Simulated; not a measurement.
# GaAs: the cost of one run

Program: an electronic-structure code. Level of theory: DFT LDA, scalar-relativistic, plane waves, PAW. These are calculated values, not measurements.

### Step 1. The system as given

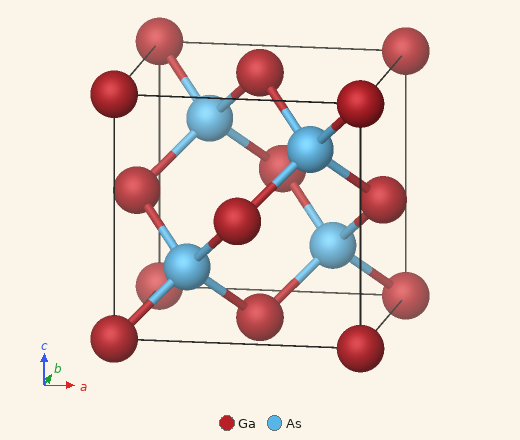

Start, viewed slightly off an axis; gallium red, arsenic blue. Atoms on the faces are drawn again on the opposite ones. The cell drawn here is the conventional one.

Structure file:

```xyz
2
Lattice="0.0000 2.8268 2.8268 2.8268 0.0000 2.8268 2.8268 2.8268 0.0000" Properties=species:S:1:pos:R:3 pbc="T T T"
Ga    0.0000    0.0000    0.0000
As    4.2403    4.2403    4.2403
```

The structure comes from the Crystallography Open Database.

### Step 2. A first look at the start

Contents of input.yaml:

```yaml
crystal:
  lattice:
    - [0.0, 2.82685, 2.82685]
    - [2.82685, 0.0, 2.82685]
    - [2.82685, 2.82685, 0.0]
  atoms:
    - { symbol: Ga, position: [0.0, 0.0, 0.0] }
    - { symbol: As, position: [0.75, 0.75, 0.75] }
basis:
  ecutwfc: 420
kpoints:
  mp_grid: { grid: [6, 6, 6] }
hamiltonian:
  xc: lda
scf:
  occupations: { method: gaussian, width: 0.1 }
output:
  forces: true
  stress: true
  eigenvalues: true
```

Command:

```
> dft run input.yaml --threads 1 --pin off --max-ram 1228MiB --backend cpu --events-out ev --progress --plain --runs-dir out
```

Q: Estimate wall time and peak memory on 1 thread of an x86-64 CPU, shared host.

About 1.2 s, with a peak of 0.39 GiB.
